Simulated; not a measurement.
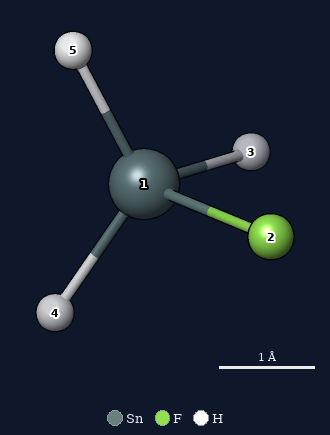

*The structure as given in the input (ball-and-stick view, seen at a tilt; atoms are numbered from 1 in the order of the input). Sticks mark near contacts.*

Bond lengths as drawn: F–Sn 1.98 Å and H–Sn 1.69 to 1.71 Å.

**Geometry relaxation of SnH3F**

The run: geometry relaxation of SnH3F. Method and program: RKS PBE0-D4/def2-TZVP.

Figures and captions count atoms from 1; the log counts them from 0 in places.

## The program's output
```
Functional definition: PBE0
  name "PBE0"
  cite "Adamo & Barone, J. Chem. Phys. 110, 6158 (1999) doi:10.1063/1.478522"
  cite "Perdew, Burke & Ernzerhof, Phys. Rev. Lett. 77, 3865 (1996) doi:10.1103/PhysRevLett.77.3865"
  parent pbe
  parameter a = 0.25
  parameter kappa = 0.804
  parameter beta = 0.06672455060314922
  exchange = (1 - a)*pbe_x(kappa = kappa, mu = beta*pi^2/3) + a*exact_x
  correlation = pbe_c(beta = beta)
749 factors; their error is unknown
mean field evaluation 1: about -8593.5363 eV, gradient 3.9e1 eV
mean field evaluation 2: about -8585.2778 eV, gradient 8.4e1 eV
mean field evaluation 4: about -8595.8989 eV, gradient 1.7e0 eV
mean field evaluation 8: about -8595.9923 eV, gradient 3.1e-2 eV
mean field -8595.99225906 eV, -315.8968889475 hartree, gradient 1.1e-5 eV, S^2 0.000000; 0 other end points of the search recorded, 0 dependent functions left out
the calculation of the forces begins
reference -8595.99229063 eV, -315.8968901077 hartree; 17, 17 occupied and 82, 82 virtual orbitals, 749 factors
relax step   1: F+E_penalty+E_count = -8596.03951474 eV  Δ(F+E_penalty+E_count) = +0.000e0 eV  max|allowed force component| = 1.130e0 eV/Å  Δτ_max = 0.0000 Å  (24 SCF iters, accepted)
these checks for a lower state are left out or cut short: starts, cluster_reference, orbital_swaps, neighbouring_geometries, increment
749 factors; their error is unknown
mean field evaluation 16: about -8595.8214 eV, gradient 8.4e0 eV
mean field -8596.04965791 eV, -315.8989983165 hartree, gradient 6.9e-6 eV, S^2 0.000000; 0 other end points of the search recorded, 0 dependent functions left out
the calculation of the forces begins
reference -8596.04968945 eV, -315.8989994755 hartree; 17, 17 occupied and 82, 82 virtual orbitals, 749 factors
relax step   2: F+E_penalty+E_count = -8596.09696951 eV  Δ(F+E_penalty+E_count) = -5.745e-2 eV  max|allowed force component| = 5.737e-1 eV/Å  Δτ_max = 0.1566 Å  (28 SCF iters, accepted)
these checks for a lower state are left out or cut short: starts, cluster_reference, orbital_swaps, neighbouring_geometries, increment
749 factors; their error is unknown
mean field -8596.08648183 eV, -315.9003515706 hartree, gradient 1.1e-5 eV, S^2 0.000000; 0 other end points of the search recorded, 0 dependent functions left out
the calculation of the forces begins
reference -8596.08651315 eV, -315.9003527214 hartree; 17, 17 occupied and 82, 82 virtual orbitals, 749 factors
relax step   3: F+E_penalty+E_count = -8596.13396569 eV  Δ(F+E_penalty+E_count) = -3.700e-2 eV  max|allowed force component| = 4.575e-2 eV/Å  Δτ_max = 0.0651 Å  (29 SCF iters, accepted)
these checks for a lower state are left out or cut short: starts, cluster_reference, orbital_swaps, neighbouring_geometries, increment
749 factors; their error is unknown
mean field evaluation 32: about -8596.0867 eV, gradient 2.0e-1 eV
mean field -8596.08671876 eV, -315.9003602777 hartree, gradient 2.6e-5 eV, S^2 0.000000; 0 other end points of the search recorded, 0 dependent functions left out
the calculation of the forces begins
reference -8596.08675009 eV, -315.9003614288 hartree; 17, 17 occupied and 82, 82 virtual orbitals, 749 factors
relax step   4: F+E_penalty+E_count = -8596.13419019 eV  Δ(F+E_penalty+E_count) = -2.245e-4 eV  max|allowed force component| = 2.483e-3 eV/Å  Δτ_max = 0.0042 Å  (29 SCF iters, accepted)
```

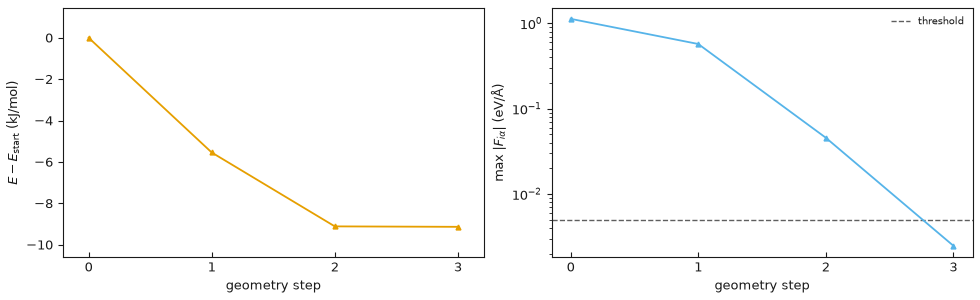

*Progress of the relaxation, step by step (the first geometry is step 0 here and step 1 in the log).*

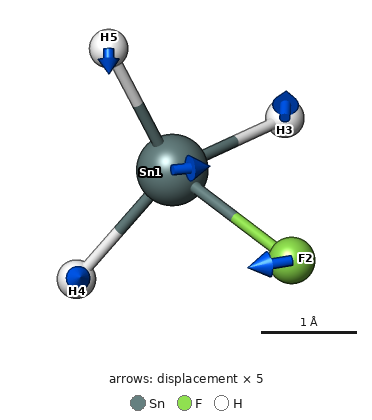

*The starting structure with the displacements as blue arrows, magnified 5 times (ball-and-stick view, seen at a tilt). The two geometries are laid on each other by the best rigid fit.*

After 3 geometry steps the energy has fallen by 9.13 kJ/mol. Largest force component: 1.1 eV/Å at the start, 0.0025 eV/Å at the end. The atom that moves furthest after the best rigid fit is F2 (0.10 Å). By element the largest moves are F 0.10 Å, H 0.09 Å, Sn 0.09 Å. Among the contacts that change: Sn1–F2 1.978 → 1.926 Å, Sn1–H3 1.712 → 1.701 Å, Sn1–H5 1.691 → 1.701 Å, Sn1–H4 1.695 → 1.701 Å. Among the angles that change: F2–Sn1–H3 96.1° → 104.7°, H4–Sn1–H5 120.1° → 113.8°, F2–Sn1–H4 108.2° → 104.7°. (Atoms are counted from 1 in the order of the input.)

```
749 factors; their error is unknown
mean field -8596.08671876 eV, -315.9003602777 hartree, gradient 3.0e-5 eV, S^2 0.000000; 1 other end points of the search recorded, 0 dependent functions left out
the calculation of the forces begins
reference -8596.08675009 eV, -315.9003614288 hartree; 17, 17 occupied and 82, 82 virtual orbitals, 749 factors
Total energy: -8596.13422152 eV, -315.9021059717 hartree
Atom 0 at    -0.938938     0.408093    -1.193536 Å, force    -0.000100     0.000471    -0.001520 eV/Å
Atom 1 at    -1.219864    -0.220915     0.604624 Å, force    -0.000516    -0.000907     0.002483 eV/Å
Atom 2 at    -2.501006     0.550693    -1.850830 Å, force     0.001358     0.000114     0.000040 eV/Å
Atom 3 at    -0.133846     1.894913    -1.010583 Å, force    -0.000365    -0.000354    -0.000713 eV/Å
Atom 4 at     0.007384    -0.797609    -1.930448 Å, force    -0.000377     0.000675    -0.000289 eV/Å
Dipole moment:     0.083031     0.185965    -0.531638 e Å
```

## Trajectory as extended XYZ (Å, eV, eV/Å), 4 frames, from step=1 to step=4
```
5
Properties=species:S:1:pos:R:3:forces:R:3 step=1 energy=-8596.03952
Sn   -0.8498    0.4112   -1.1981   -1.1305  -0.2729   0.8160
F    -1.3183   -0.2362    0.6108    0.5466   0.3223  -0.8284
H    -2.4594    0.5354   -1.7688    0.1639   0.0362  -0.1540
H    -0.1566    1.9506   -1.0459    0.2097  -0.0719   0.0903
H    -0.0021   -0.8258   -1.9788    0.2102  -0.0137   0.0761
5
Properties=species:S:1:pos:R:3:forces:R:3 step=2 energy=-8596.09697
Sn   -0.9929    0.4128   -1.2065    0.4678  -0.1508   0.5304
F    -1.1776   -0.2246    0.6308   -0.1186   0.1891  -0.5737
H    -2.5450    0.5553   -1.8984    0.0878  -0.0183   0.1346
H    -0.0989    1.8602   -1.0004   -0.2382  -0.0405  -0.0590
H     0.0281   -0.7686   -1.9062   -0.1988   0.0204  -0.0322
5
Properties=species:S:1:pos:R:3:forces:R:3 step=3 energy=-8596.13397
Sn   -0.9402    0.4082   -1.1939   -0.0092  -0.0119   0.0315
F    -1.2181   -0.2208    0.6053   -0.0049   0.0019  -0.0071
H    -2.4994    0.5509   -1.8522   -0.0291   0.0018  -0.0071
H    -0.1346    1.8909   -1.0111    0.0190   0.0458   0.0052
H     0.0059   -0.7940   -1.9288    0.0242  -0.0375  -0.0224
5
Properties=species:S:1:pos:R:3:forces:R:3 step=4 energy=-8596.13419
Sn   -0.9389    0.4081   -1.1935   -0.0001   0.0005  -0.0015
F    -1.2199   -0.2209    0.6046   -0.0005  -0.0009   0.0025
H    -2.5010    0.5507   -1.8508    0.0014   0.0001   0.0000
H    -0.1338    1.8949   -1.0106   -0.0004  -0.0004  -0.0007
H     0.0074   -0.7976   -1.9304   -0.0004   0.0007  -0.0003
```

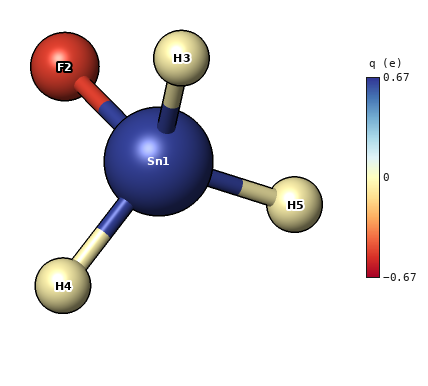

*Mulliken charges, as the colour of each atom (ball-and-stick view, seen at a tilt; atoms are numbered from 1 in the order of the input; Mulliken charges depend strongly on the basis).*

By element: Sn +0.64, F −0.50 and H −0.05 e.

The run was set up as follows.

## Input file
```yaml
crystal:
  periodic: [false, false, false]
  atoms:
    - {symbol: Sn, position_ang: [-0.849842, 0.411218, -1.198095]}
    - {symbol: F, position_ang: [-1.318322, -0.236170, 0.610831]}
    - {symbol: H, position_ang: [-2.459371, 0.535414, -1.768811]}
    - {symbol: H, position_ang: [-0.156648, 1.950562, -1.045919]}
    - {symbol: H, position_ang: [-0.002086, -0.825849, -1.978779]}
basis:
  gaussian: {orbitals: def2-TZVP}
hamiltonian: {xc: pbe0, dispersion: d4}
relax: {f_tol: 0.005, max_steps: 200}
```

Command:
```bash
dft run in.yaml --threads 8 --pin off --events-out ev --progress --plain --max-ram 19148MiB
```

## Summary

```json
{"quantity": "outcome", "value": "converged"}
{"quantity": "total energy", "value": "−8596.1342 eV"}
{"quantity": "mean-field energy", "value": "−8596.0868 eV"}
{"quantity": "dispersion energy", "value": "−0.0475 eV"}
{"quantity": "SCF solution under orbital rotations", "value": "stable"}
{"quantity": "largest force (length of the vector) at the end", "value": "0.003 eV/Å"}
{"quantity": "dipole moment", "value": "2.73 D"}
{"quantity": "hardware", "value": "8 threads of Arm Neoverse V1, 23 GiB of memory available, shared host"}
{"quantity": "wall time", "value": "2 s (CPU time 12 s)"}
{"quantity": "peak memory", "value": "0.48 GiB"}
```
